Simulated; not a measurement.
**C4H9F2Ga: one molecule under many settings**

How do the results and run time of C4H9F2Ga respond when the settings are drawn wide?

Program: an electronic-structure code, Gaussian basis. Level of theory: the settings change from run to run. These are calculated values, not measurements.

1 further run of the same task is left out (it didn't finish). Runs told in other sessions of the task aren't counted.

### 1 The molecule

An earlier PBE0-D4 in a triple-zeta def2 set relaxation fixed the geometry.

SMILES `CC(C)[CH2][Ga]([F])[F]`, 16 atoms, charge 0, spin multiplicity 1.

Atoms are counted from 1 here; the program's logs count them from 0.

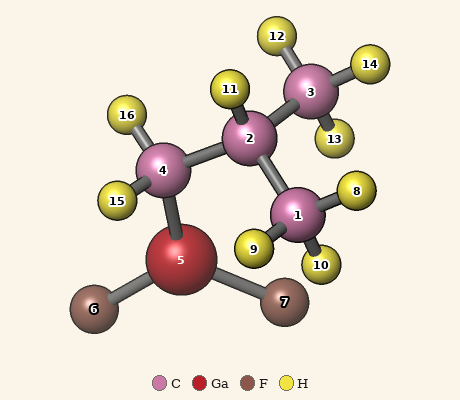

The geometry (carbon pink, gallium red, fluorine brown, hydrogen yellow); atoms are numbered from 1 in the order of the file.

### 2 CAM-B3LYP/def2-mTZVPP

This run has charge -1, multiplicity 2, density fitting with cc-pVTZ-jkfit.

File in.yaml:

```yaml
crystal:
  periodic: [false, false, false]
  atoms:
    - {symbol: C, position_ang: [-0.356928, -1.351356, -0.823984]}
    - {symbol: C, position_ang: [0.328867, -0.697607, 0.366088]}
    - {symbol: C, position_ang: [1.625406, -0.020692, -0.051904]}
    - {symbol: C, position_ang: [-0.603298, 0.274939, 1.082153]}
    - {symbol: Ga, position_ang: [-1.195956, 1.775197, -0.017237]}
    - {symbol: F, position_ang: [-2.290944, 3.020984, 0.540099]}
    - {symbol: F, position_ang: [-0.733666, 2.091855, -1.678215]}
    - {symbol: H, position_ang: [0.286785, -2.104343, -1.284387]}
    - {symbol: H, position_ang: [-1.287943, -1.842891, -0.529314]}
    - {symbol: H, position_ang: [-0.590069, -0.608065, -1.594826]}
    - {symbol: H, position_ang: [0.577957, -1.487346, 1.087473]}
    - {symbol: H, position_ang: [2.126574, 0.445171, 0.800734]}
    - {symbol: H, position_ang: [1.435210, 0.753883, -0.803305]}
    - {symbol: H, position_ang: [2.318920, -0.739124, -0.494896]}
    - {symbol: H, position_ang: [-1.512389, -0.222531, 1.434977]}
    - {symbol: H, position_ang: [-0.128516, 0.711926, 1.966544]}
basis:
  gaussian: {orbitals: def2-mTZVPP, fitting: {mean_field: cc-pVTZ-jkfit}}
total_charge: -1
magnetization: {spin_polarized: true, initial_magnetization: 1}
hamiltonian: {xc: {name: CAM-B3LYP}}
output: {forces: true}
```

Run with:

```
$ dft run in.yaml --threads 4 --pin off --events-out ev --progress --plain --max-ram 11315MiB
```

What it wrote:

```text
Functional definition: CAM-B3LYP
  name "CAM-B3LYP"
  cite "Yanai, Tew & Handy, Chem. Phys. Lett. 393, 51 (2004) doi:10.1016/j.cplett.2004.06.011"
  cite "Iikura, Tsuneda, Yanai & Hirao, J. Chem. Phys. 115, 3540 (2001) doi:10.1063/1.1383587"
  cite "Becke, Phys. Rev. A 38, 3098 (1988) doi:10.1103/PhysRevA.38.3098"
  cite "Lee, Yang & Parr, Phys. Rev. B 37, 785 (1988) doi:10.1103/PhysRevB.37.785"
  cite "Vosko, Wilk & Nusair, Can. J. Phys. 58, 1200 (1980) doi:10.1139/p80-159"
  parameter alpha = 0.19
  parameter beta = 0.46
  parameter omega = 0.33/bohr
  parameter ac = 0.81
  # Exact exchange under (alpha + beta erf(omega r))/r, Becke's under what is left of 1/r.
  exchange = (1 - alpha - beta)*b88_x + beta*b88_x_sr(omega) + alpha*exact_x + beta*exact_x_lr(omega)
  correlation = (1 - ac)*vwn5_c + ac*lyp_c
951 factors; integrals over basis functions are off by at most 2.5e-1 eV
951 factors; integrals over basis functions are off by at most 5.3e-6 eV
mean field evaluation 1: about -62105.3917 eV, gradient 4.0e1 eV
mean field evaluation 2: about -62104.1428 eV, gradient 4.9e1 eV
mean field evaluation 4: about -62111.5718 eV, gradient 2.1e0 eV
mean field evaluation 8: about -62111.5894 eV, gradient 5.9e-2 eV
mean field evaluation 16: about -62111.5895 eV, gradient 3.1e-3 eV
mean field evaluation 32: about -62111.6116 eV, gradient 1.5e-1 eV
mean field -62111.70792696 eV, -2282.5631654881 hartree, gradient 1.6e-5 eV, S^2 0.754986; 2 other end points of the search recorded, 0 dependent functions left out
the calculation of the forces begins
reference -62111.70807670 eV, -2282.5631709910 hartree; 42, 41 occupied and 163, 164 virtual orbitals, 951 factors
Total energy: -62111.70807670 eV, -2282.5631709910 hartree
Atom 0 at    -0.356928    -1.351356    -0.823984 Å, force     0.033999    -0.083011    -0.270215 eV/Å
Atom 1 at     0.328867    -0.697607     0.366088 Å, force    -0.173175     0.049313     0.329117 eV/Å
Atom 2 at     1.625406    -0.020692    -0.051904 Å, force     0.186394     0.028789    -0.199810 eV/Å
Atom 3 at    -0.603298     0.274939     1.082153 Å, force    -0.128571    -0.078725     0.548788 eV/Å
Atom 4 at    -1.195956     1.775197    -0.017237 Å, force     0.201319    -0.608117     0.465657 eV/Å
Atom 5 at    -2.290944     3.020984     0.540099 Å, force    -1.036395     1.184044     0.542137 eV/Å
Atom 6 at    -0.733666     2.091855    -1.678215 Å, force     0.479533     0.249212    -1.567044 eV/Å
Atom 7 at     0.286785    -2.104343    -1.284387 Å, force     0.096589    -0.111797     0.009573 eV/Å
Atom 8 at    -1.287943    -1.842891    -0.529314 Å, force     0.011068     0.088136    -0.010769 eV/Å
Atom 9 at    -0.590069    -0.608065    -1.594826 Å, force    -0.071430    -0.034742     0.157134 eV/Å
Atom 10 at     0.577957    -1.487346     1.087473 Å, force     0.085333    -0.098000    -0.045809 eV/Å
Atom 11 at     2.126574     0.445171     0.800734 Å, force    -0.067798     0.031221    -0.037772 eV/Å
Atom 12 at     1.435210     0.753883    -0.803305 Å, force    -0.033315    -0.007063     0.163271 eV/Å
Atom 13 at     2.318920    -0.739124    -0.494896 Å, force     0.064602    -0.124515    -0.004271 eV/Å
Atom 14 at    -1.512389    -0.222531     1.434977 Å, force     0.224069    -0.199474    -0.022048 eV/Å
Atom 15 at    -0.128516     0.711926     1.966544 Å, force     0.127779    -0.285272    -0.057938 eV/Å
Dipole moment:     0.581370    -1.011135     0.282094 e Å
```

Run time: 25 s. Hardware: 4 threads of Intel Xeon Platinum 8259CL at 2.50GHz, shared host; peak memory 1.4 GiB.

Largest force 1.664 eV/Å, ⟨S²⟩ 0.755.

### 3 wPBEh/6-31G

Options: unrestricted orbitals, atoms shaken by 0.08 Å, density fitting with def2-universal-jkfit.

File in.yaml:

```yaml
crystal:
  periodic: [false, false, false]
  atoms:
    - {symbol: C, position_ang: [-0.259215, -1.461240, -0.868649]}
    - {symbol: C, position_ang: [0.271916, -0.709486, 0.356610]}
    - {symbol: C, position_ang: [1.502694, 0.031095, -0.085325]}
    - {symbol: C, position_ang: [-0.661416, 0.289004, 1.034677]}
    - {symbol: Ga, position_ang: [-1.258609, 1.850349, 0.002034]}
    - {symbol: F, position_ang: [-2.374957, 3.189784, 0.555642]}
    - {symbol: F, position_ang: [-0.744016, 2.031132, -1.828309]}
    - {symbol: H, position_ang: [0.305840, -2.105988, -1.313033]}
    - {symbol: H, position_ang: [-1.226920, -1.868271, -0.357913]}
    - {symbol: H, position_ang: [-0.517616, -0.640151, -1.616544]}
    - {symbol: H, position_ang: [0.455631, -1.580446, 1.075260]}
    - {symbol: H, position_ang: [2.083707, 0.375953, 0.770656]}
    - {symbol: H, position_ang: [1.469406, 0.675131, -0.931636]}
    - {symbol: H, position_ang: [2.460148, -0.841999, -0.423261]}
    - {symbol: H, position_ang: [-1.594562, -0.222661, 1.369407]}
    - {symbol: H, position_ang: [-0.149807, 0.738385, 1.902104]}
basis:
  gaussian: {orbitals: 6-31G, fitting: {mean_field: def2-universal-jkfit}}
magnetization: {spin_polarized: true, initial_magnetization: 0}
hamiltonian: {xc: {name: wPBEh}}
output: {forces: true}
```

Launched as before.

What it wrote:

```text
Functional definition: wPBEh
  name "wPBEh"
  cite "Heyd, Scuseria & Ernzerhof, J. Chem. Phys. 118, 8207 (2003) doi:10.1063/1.1564060"
  cite "Krukau, Vydrov, Izmaylov & Scuseria, J. Chem. Phys. 125, 224106 (2006) doi:10.1063/1.2404663"
  cite "Heyd & Scuseria, J. Chem. Phys. 120, 7274 (2004) doi:10.1063/1.1668634"
  cite "Ernzerhof & Perdew, J. Chem. Phys. 109, 3313 (1998) doi:10.1063/1.476928"
  cite "Perdew, Burke & Ernzerhof, Phys. Rev. Lett. 77, 3865 (1996) doi:10.1103/PhysRevLett.77.3865"
  parent pbe
  parameter a = 0.25
  parameter omega = 0.11/bohr
  exchange = wpbe_x - a*pbe_x_sr(omega) + a*exact_x_sr(omega)
  correlation = pbe_c
882 factors; integrals over basis functions are off by at most 7.7e-2 eV
882 factors; integrals over basis functions are off by at most 1.8e-7 eV
mean field evaluation 1: about -62068.3687 eV, gradient 5.3e1 eV
mean field evaluation 2: about -62050.6368 eV, gradient 8.7e1 eV
mean field evaluation 4: about -62080.0856 eV, gradient 3.6e0 eV
mean field evaluation 8: about -62080.1493 eV, gradient 1.4e-1 eV
mean field evaluation 16: about -62080.1493 eV, gradient 3.5e-5 eV
mean field -62080.14932781 eV, -2281.4034083606 hartree, gradient 3.5e-5 eV, S^2 0.000000; 0 other end points of the search recorded, 0 dependent functions left out
the calculation of the forces begins
reference -62080.14938227 eV, -2281.4034103617 hartree; 41, 41 occupied and 60, 60 virtual orbitals, 882 factors
Total energy: -62080.14938227 eV, -2281.4034103617 hartree
Atom 0 at    -0.259215    -1.461240    -0.868649 Å, force    -7.103261     5.953002     3.571272 eV/Å
Atom 1 at     0.271916    -0.709486     0.356610 Å, force     1.084874    -0.960621    -0.596199 eV/Å
Atom 2 at     1.502694     0.031095    -0.085325 Å, force     5.100596    -4.226330     0.894283 eV/Å
Atom 3 at    -0.661416     0.289004     1.034677 Å, force    -0.937821    -0.288524     0.155802 eV/Å
Atom 4 at    -1.258609     1.850349     0.002034 Å, force    -0.068687     0.750564    -2.120104 eV/Å
Atom 5 at    -2.374957     3.189784     0.555642 Å, force     1.033114    -1.165773    -0.503689 eV/Å
Atom 6 at    -0.744016     2.031132    -1.828309 Å, force    -0.687565    -0.162854     2.439701 eV/Å
Atom 7 at     0.305840    -2.105988    -1.313033 Å, force     3.788234    -4.407545    -2.253358 eV/Å
Atom 8 at    -1.226920    -1.868271    -0.357913 Å, force     1.163739    -0.091697    -2.034653 eV/Å
Atom 9 at    -0.517616    -0.640151    -1.616544 Å, force    -0.163530    -1.126307     0.533646 eV/Å
Atom 10 at     0.455631    -1.580446     1.075260 Å, force     0.409481     1.479568    -0.250353 eV/Å
Atom 11 at     2.083707     0.375953     0.770656 Å, force    -0.240185     1.116473     0.099745 eV/Å
Atom 12 at     1.469406     0.675131    -0.931636 Å, force    -0.587286     0.853379    -0.540943 eV/Å
Atom 13 at     2.460148    -0.841999    -0.423261 Å, force    -2.998282     2.174874     0.490434 eV/Å
Atom 14 at    -1.594562    -0.222661     1.369407 Å, force     0.423877     0.387990     0.087778 eV/Å
Atom 15 at    -0.149807     0.738385     1.902104 Å, force    -0.217298    -0.286199     0.026636 eV/Å
Dipole moment:     0.315532    -0.675987     0.562147 e Å
```

Wall time 3.9 s (4 threads of Intel Xeon Platinum 8259CL at 2.50GHz, shared host); peak memory 0.66 GiB.

Largest force 9.932 eV/Å, dipole 4.49 D, ⟨S²⟩ 0.000.

### 4 MP2/cc-pVTZ-DK

Options: density fitting with def2-universal-jkfit, a point charge of 0.50 e beside it, correlated electrons set to all.

File in.yaml:

```yaml
crystal:
  periodic: [false, false, false]
  atoms:
    - {symbol: C, position_ang: [-0.356928, -1.351356, -0.823984]}
    - {symbol: C, position_ang: [0.328867, -0.697607, 0.366088]}
    - {symbol: C, position_ang: [1.625406, -0.020692, -0.051904]}
    - {symbol: C, position_ang: [-0.603298, 0.274939, 1.082153]}
    - {symbol: Ga, position_ang: [-1.195956, 1.775197, -0.017237]}
    - {symbol: F, position_ang: [-2.290944, 3.020984, 0.540099]}
    - {symbol: F, position_ang: [-0.733666, 2.091855, -1.678215]}
    - {symbol: H, position_ang: [0.286785, -2.104343, -1.284387]}
    - {symbol: H, position_ang: [-1.287943, -1.842891, -0.529314]}
    - {symbol: H, position_ang: [-0.590069, -0.608065, -1.594826]}
    - {symbol: H, position_ang: [0.577957, -1.487346, 1.087473]}
    - {symbol: H, position_ang: [2.126574, 0.445171, 0.800734]}
    - {symbol: H, position_ang: [1.435210, 0.753883, -0.803305]}
    - {symbol: H, position_ang: [2.318920, -0.739124, -0.494896]}
    - {symbol: H, position_ang: [-1.512389, -0.222531, 1.434977]}
    - {symbol: H, position_ang: [-0.128516, 0.711926, 1.966544]}
basis:
  gaussian: {orbitals: cc-pVTZ-DK, fitting: {mean_field: def2-universal-jkfit}, point_charges: [{charge: 0.50, position_ang: [4.914, -0.839, -0.181]}]}
hamiltonian: {xc: {name: HF}}
correlation: {method: mp2, electrons: all}
```

Launched as before.

What it wrote:

```text
Functional definition: HF
  name "HF"
  cite "Fock, Z. Phys. 61, 126 (1930) doi:10.1007/BF01340294"
  parent pbe
  exchange = exact_x
  correlation = 0
882 factors; integrals over basis functions are off by at most 9.2e-1 eV
mean field evaluation 1: about -62532.6432 eV, gradient 5.3e1 eV
mean field evaluation 2: about -62537.0251 eV, gradient 3.4e1 eV
mean field evaluation 4: about -62538.6666 eV, gradient 1.4e0 eV
mean field evaluation 8: about -62538.6729 eV, gradient 2.9e-6 eV
mean field -62538.67288006 eV, -2298.2538381073 hartree, gradient 2.9e-6 eV, S^2 0.000000; 0 other end points of the search recorded, 0 dependent functions left out
reference -62538.67288006 eV, -2298.2538381073 hartree; 41, 41 occupied and 308, 308 virtual orbitals, 882 factors
second order -41.45857500 eV of doubles, -0.00000000 eV of singles
Total energy: -62580.13145506 eV, -2299.7774126368 hartree
Relativity: scalar
```

It took 6.5 s on 4 threads of Intel Xeon Platinum 8259CL at 2.50GHz, shared host; peak memory 0.8 GiB.

### 5 wB97M-V/pcseg-2

Changes to in.yaml since step 4:

```diff
@@ -20,4 +20,4 @@
 basis:
-  gaussian: {orbitals: cc-pVTZ-DK, fitting: {mean_field: def2-universal-jkfit}, point_charges: [{charge: 0.50, position_ang: [4.914, -0.839, -0.181]}]}
-hamiltonian: {xc: {name: HF}}
-correlation: {method: mp2, electrons: all}
+  gaussian: {orbitals: pcseg-2}
+hamiltonian: {xc: {name: wB97M-V}}
+output: {forces: true}
```

Launched as before.

What it wrote:

```text
Functional definition: wB97M-V
  name "wB97M-V"
  cite "Mardirossian & Head-Gordon, J. Chem. Phys. 144, 214110 (2016) doi:10.1063/1.4952647"
  cite "Becke, J. Chem. Phys. 107, 8554 (1997) doi:10.1063/1.475007"
  cite "Vydrov & Van Voorhis, J. Chem. Phys. 133, 244103 (2010) doi:10.1063/1.3521275"
  # Of w^i u^j: cxij and so on, Table III.
  parameter omega = 0.3/bohr
  parameter cx = 0.15
  parameter cx01 = 1.007
  parameter cx10 = 0.259
  parameter css00 = 0.443
  parameter css04 = -1.437
  parameter css10 = -4.535
  parameter css20 = -3.390
  parameter css43 = 4.278
  parameter cos00 = 1.000
  parameter cos10 = 1.358
  parameter cos20 = 2.924
  parameter cos21 = -8.812
  parameter cos60 = -1.390
  parameter cos61 = 9.142
  parameter b = 6.0
  parameter c = 0.01
  gx(w, u) = 1 - cx + cx01*u + cx10*w
  gss(w, u) = css00 + css04*u^4 + css10*w + css20*w^2 + css43*w^4*u^3
  gos(w, u) = cos00 + cos10*w + (cos20 + cos21*u)*w^2 + (cos60 + cos61*u)*w^6
  exchange = spin_sum(e_x_unif_sr(omega)*gx(b97_w, b97_u_x)) + cx*exact_x_sr(omega) + exact_x_lr(omega)
  correlation = spin_sum(e_c_pw_mod_same_spin*gss(b97_w, b97_u_same))
      + integral(e_c_pw_mod_opposite_spin*gos(b97_w_opposite, b97_u_opposite)) + vv10(b, c)
1806 factors; their error is unknown
470 factors; integrals over basis functions are off by at most 5.1e-6 eV
mean field evaluation 1: about -62097.1960 eV, gradient 7.3e1 eV
mean field evaluation 2: about -62098.3664 eV, gradient 7.7e1 eV
mean field evaluation 4: about -62107.5279 eV, gradient 2.7e0 eV
mean field evaluation 8: about -62107.5508 eV, gradient 3.7e-2 eV
mean field evaluation 16: about -62107.6799 eV, gradient 1.5e-4 eV
mean field -62107.67988601 eV, -2282.4151377136 hartree, gradient 6.9e-5 eV, S^2 0.000000; 0 other end points of the search recorded, 0 dependent functions left out
the calculation of the forces begins
reference -62107.67996446 eV, -2282.4151405965 hartree; 41, 41 occupied and 308, 308 virtual orbitals, 1806 factors
Total energy: -62107.67996446 eV, -2282.4151405965 hartree
Atom 0 at    -0.356928    -1.351356    -0.823984 Å, force    -0.092687    -0.088514    -0.163641 eV/Å
Atom 1 at     0.328867    -0.697607     0.366088 Å, force     0.060571    -0.189439     0.171178 eV/Å
Atom 2 at     1.625406    -0.020692    -0.051904 Å, force     0.176416     0.092645    -0.058413 eV/Å
Atom 3 at    -0.603298     0.274939     1.082153 Å, force    -0.144280     0.140805     0.125620 eV/Å
Atom 4 at    -1.195956     1.775197    -0.017237 Å, force     0.046442    -0.081862     0.031173 eV/Å
Atom 5 at    -2.290944     3.020984     0.540099 Å, force    -0.027740     0.032519     0.012611 eV/Å
Atom 6 at    -0.733666     2.091855    -1.678215 Å, force     0.006477     0.010828    -0.036517 eV/Å
Atom 7 at     0.286785    -2.104343    -1.284387 Å, force    -0.053941     0.069017     0.040229 eV/Å
Atom 8 at    -1.287943    -1.842891    -0.529314 Å, force     0.078385     0.044331    -0.020560 eV/Å
Atom 9 at    -0.590069    -0.608065    -1.594826 Å, force     0.018937    -0.051340     0.058523 eV/Å
Atom 10 at     0.577957    -1.487346     1.087473 Å, force    -0.020774     0.078695    -0.081924 eV/Å
Atom 11 at     2.126574     0.445171     0.800734 Å, force    -0.046856    -0.039169    -0.069429 eV/Å
Atom 12 at     1.435210     0.753883    -0.803305 Å, force     0.009374    -0.058069     0.054695 eV/Å
Atom 13 at     2.318920    -0.739124    -0.494896 Å, force    -0.063641     0.062457     0.036554 eV/Å
Atom 14 at    -1.512389    -0.222531     1.434977 Å, force     0.091893     0.032054    -0.025177 eV/Å
Atom 15 at    -0.128516     0.711926     1.966544 Å, force    -0.038576    -0.054960    -0.074921 eV/Å
Dipole moment:     0.311004    -0.679999     0.388158 e Å
```

Wall time 23 s (4 threads of Intel Xeon Platinum 8259CL at 2.50GHz, shared host); peak memory 1.9 GiB.

Largest force 0.262 eV/Å, dipole 4.05 D.

### 6 B2GP-PLYP/aug-cc-pVDZ

This run has charge +1, multiplicity 2, atoms shaken by 0.15 Å, a point charge of 0.50 e beside it.

File in.yaml:

```yaml
crystal:
  periodic: [false, false, false]
  atoms:
    - {symbol: C, position_ang: [-0.385389, -1.493821, -1.003251]}
    - {symbol: C, position_ang: [0.560638, -0.658485, 0.321897]}
    - {symbol: C, position_ang: [1.489437, -0.001062, -0.210039]}
    - {symbol: C, position_ang: [-0.580224, 0.331729, 0.976021]}
    - {symbol: Ga, position_ang: [-1.300971, 1.708203, -0.233622]}
    - {symbol: F, position_ang: [-2.465144, 2.898666, 0.475771]}
    - {symbol: F, position_ang: [-0.787141, 2.117344, -1.648950]}
    - {symbol: H, position_ang: [0.261769, -1.828653, -1.542121]}
    - {symbol: H, position_ang: [-1.447825, -2.009249, -0.628359]}
    - {symbol: H, position_ang: [-0.784127, -0.677130, -1.545812]}
    - {symbol: H, position_ang: [0.640373, -1.390534, 1.232482]}
    - {symbol: H, position_ang: [2.281335, 0.707649, 0.801240]}
    - {symbol: H, position_ang: [1.446696, 0.742454, -0.810295]}
    - {symbol: H, position_ang: [2.321470, -0.887063, -0.198870]}
    - {symbol: H, position_ang: [-1.402997, 0.022272, 1.623974]}
    - {symbol: H, position_ang: [-0.019557, 0.854981, 2.151276]}
basis:
  gaussian: {orbitals: aug-cc-pVDZ, point_charges: [{charge: 0.50, position_ang: [6.893, -0.440, 0.446]}]}
total_charge: 1
magnetization: {spin_polarized: true, initial_magnetization: 1}
hamiltonian: {xc: {name: B2GP-PLYP}}
output: {forces: true}
```

Launched as before.

What it wrote:

```text
Functional definition: B2GP-PLYP
  name "B2GP-PLYP"
  cite "Karton, Tarnopolsky, Lamère, Schatz & Martin, J. Phys. Chem. A 112, 12868 (2008) doi:10.1021/jp801805p"
  cite "Becke, Phys. Rev. A 38, 3098 (1988) doi:10.1103/PhysRevA.38.3098"
  cite "Lee, Yang & Parr, Phys. Rev. B 37, 785 (1988) doi:10.1103/PhysRevB.37.785"
  parameter a = 0.65
  parameter c = 0.36
  exchange = (1 - a)*b88_x + a*exact_x
  correlation = (1 - c)*lyp_c + c*(mp2_os + mp2_ss)
2535 factors; integrals over basis functions are off by at most 7.3e-4 eV
mean field evaluation 1: about -62036.5623 eV, gradient 6.1e1 eV
mean field evaluation 2: about -62036.5684 eV, gradient 6.1e1 eV
mean field evaluation 4: about -62052.2108 eV, gradient 4.7e0 eV
mean field evaluation 8: about -62052.4009 eV, gradient 6.0e-1 eV
mean field evaluation 16: about -62052.4146 eV, gradient 1.7e-2 eV
mean field evaluation 32: about -62052.4147 eV, gradient 2.0e-5 eV
mean field -62052.41466616 eV, -2280.3841783440 hartree, gradient 4.1e-6 eV, S^2 0.792332; 2 other end points of the search recorded, 0 dependent functions left out
15 core orbitals not correlated: weight in the atoms' cores, before any rotation towards them, 1.000 or more for the frozen orbitals, at most 0.000 for the correlated occupied ones
reference -62052.41485004 eV, -2280.3841851013 hartree; 26, 25 occupied and 214, 215 virtual orbitals, 2535 factors
second order -34.72944986 eV of doubles, -0.00000000 eV of singles
the calculation of the forces begins
Total energy: -62064.91745199 eV, -2280.8436472485 hartree
Atom 0 at    -0.385389    -1.493821    -1.003251 Å, force   -10.681746     4.284072     7.884420 eV/Å
Atom 1 at     0.560638    -0.658485     0.321897 Å, force   -12.260248    -5.123065     8.445973 eV/Å
Atom 2 at     1.489437    -0.001062    -0.210039 Å, force    12.960258    -2.120184     2.750735 eV/Å
Atom 3 at    -0.580224     0.331729     0.976021 Å, force     1.233743     1.882682     2.682537 eV/Å
Atom 4 at    -1.300971     1.708203    -0.233622 Å, force    -3.737017    -0.190640     8.720602 eV/Å
Atom 5 at    -2.465144     2.898666     0.475771 Å, force     0.801389    -1.114344    -0.480910 eV/Å
Atom 6 at    -0.787141     2.117344    -1.648950 Å, force     2.962642     1.800694    -7.893219 eV/Å
Atom 7 at     0.261769    -1.828653    -1.542121 Å, force     8.197439    -5.533726    -6.113096 eV/Å
Atom 8 at    -1.447825    -2.009249    -0.628359 Å, force     3.673565     0.616547    -0.380402 eV/Å
Atom 9 at    -0.784127    -0.677130    -1.545812 Å, force    -0.369439     1.526797    -0.696938 eV/Å
Atom 10 at     0.640373    -1.390534     1.232482 Å, force     0.997036     0.679675    -2.329046 eV/Å
Atom 11 at     2.281335     0.707649     0.801240 Å, force    -1.626614    -1.666979    -1.814267 eV/Å
Atom 12 at     1.446696     0.742454    -0.810295 Å, force    -0.529807     5.048463    -5.064528 eV/Å
Atom 13 at     2.321470    -0.887063    -0.198870 Å, force    -0.441891     2.526329    -1.216599 eV/Å
Atom 14 at    -1.402997     0.022272     1.623974 Å, force    -0.419037    -1.451876    -0.661016 eV/Å
Atom 15 at    -0.019557     0.854981     2.151276 Å, force    -0.947896    -1.157071    -3.840126 eV/Å
Dipole moment:     1.329365    -1.896588     0.281341 e Å
```

Run time: 83 s. Hardware: 4 threads of Intel Xeon Platinum 8259CL at 2.50GHz, shared host; peak memory 1.9 GiB.

Largest force 15.745 eV/Å, ⟨S²⟩ 0.792.

[end of part 1 of 2]
